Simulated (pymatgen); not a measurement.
# In₂Rh₃S₂: X-ray and neutron lines compared

In₂Rh₃S₂ (space group R3̄m, No. 166), a = 5.640 Å and c = 13.610 Å (computed by DFT). Both patterns were computed from this one structure by kinematic theory, for Mo Kα radiation (0.7107 Å) and neutrons of 1.5402 Å (nuclear scattering alone). The axis Q = 4π sin θ/λ doesn’t depend on the wavelength, so lines of the same planes stand at the same place.

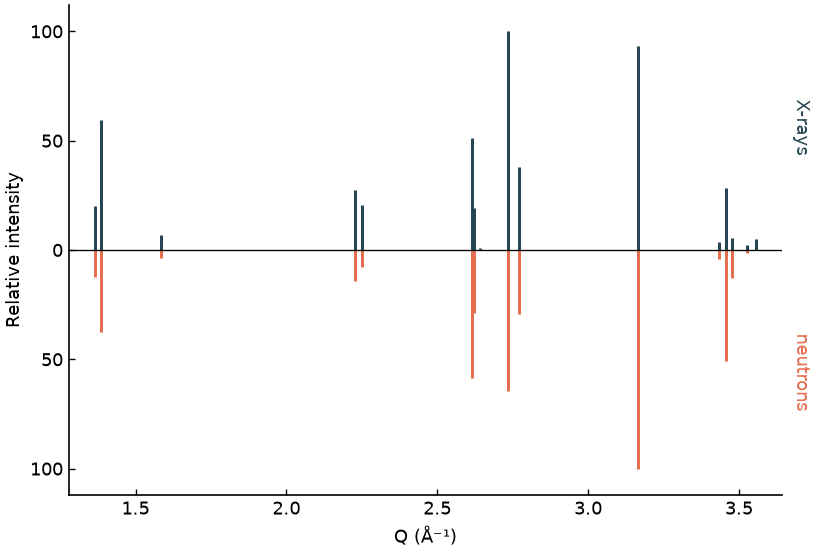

In the range that both cover, (202) (d = 2.299 Å) is the strongest line with X-rays and (024) (d = 1.984 Å) with neutrons. (202) goes from 100 % with X-rays to 64 % with neutrons. X-rays scatter from electrons, so In with 49 of them outweighs S with 16, and the atoms' scattering falls off towards high Q. Neutrons scatter from nuclei, without such a fall-off, and with scattering lengths that have nothing to do with the number of electrons: 4.1 fm for In, 5.9 fm for Rh and 2.8 fm for S. The X-ray pattern was computed with B factors of 0.6 to 0.9 Å², the neutron pattern with the atoms at rest. Both patterns are scaled to their strongest line in the range shown; lines under about 1 % are missing. The structure is taken as given: this run doesn't tell whether it is the form that the compound takes at room conditions.

Measured cost of the runs behind these results (pymatgen, In2Rh3S2), all on 1 thread of Arm Neoverse V2, shared host:

| run | wall time |
| --- | --- |
| X-ray powder pattern | 1.3 s |
| neutron powder pattern | 1.3 s |
